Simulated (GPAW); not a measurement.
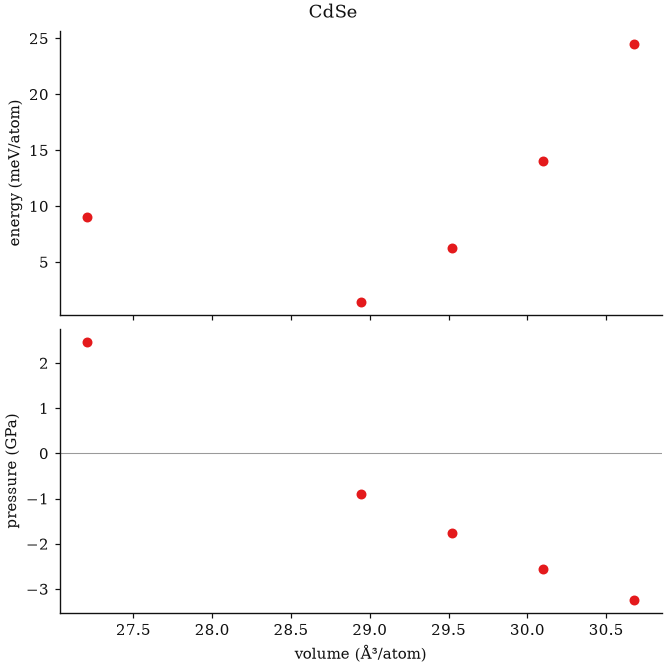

The picture above shows the energy and pressure against volume for CdSe, space group F-43m (No. 216).

The given structure:
```cif
data_structure
_symmetry_space_group_name_H-M 'P 1'
_symmetry_Int_Tables_number 1
_cell_length_a 4.3420
_cell_length_b 4.3420
_cell_length_c 4.3420
_cell_angle_alpha 60.000
_cell_angle_beta 60.000
_cell_angle_gamma 60.000
_cell_volume 57.88
loop_
_atom_site_label
_atom_site_type_symbol
_atom_site_fract_x
_atom_site_fract_y
_atom_site_fract_z
_atom_site_occupancy
Cd1 Cd 0.00000 0.00000 0.00000 1
Se1 Se 0.75000 0.75000 0.75000 1
```

How it was computed, with GPAW 26.7.0: PAW DFT in plane waves, on a grid or in atomic orbitals, no spin polarisation; energies at scaled volumes of the given cell, shape and fractions fixed, counted from the fit's minimum, third-order Birch-Murnaghan fit. Level: PBE with D3(BJ).

- k mesh: 6×6×6
- occupations: Fermi–Dirac
- smearing width: 0.05 eV
- potentials: GPAW PAW data sets (gpaw data 1.2.1)
- wave cutoff: 600 eV
- program settings: basis pw

The points at volume 27.78 Å³/atom and 28.36 Å³/atom are left out of the plot. What values does the calculation give there?

| volume (Å³/atom) | energy (meV/atom) | pressure (GPa) |
| --- | --- | --- |
| 27.78 | 2.39 | 1.21 |
| 28.36 | 0.02 | 0.10 |

Run time: the PBE+D3(BJ) equation of state behind this (2 atoms in its input) needed 70 s of wall time on one thread of Arm Neoverse V1. The host was shared with other jobs, which can slow a run.
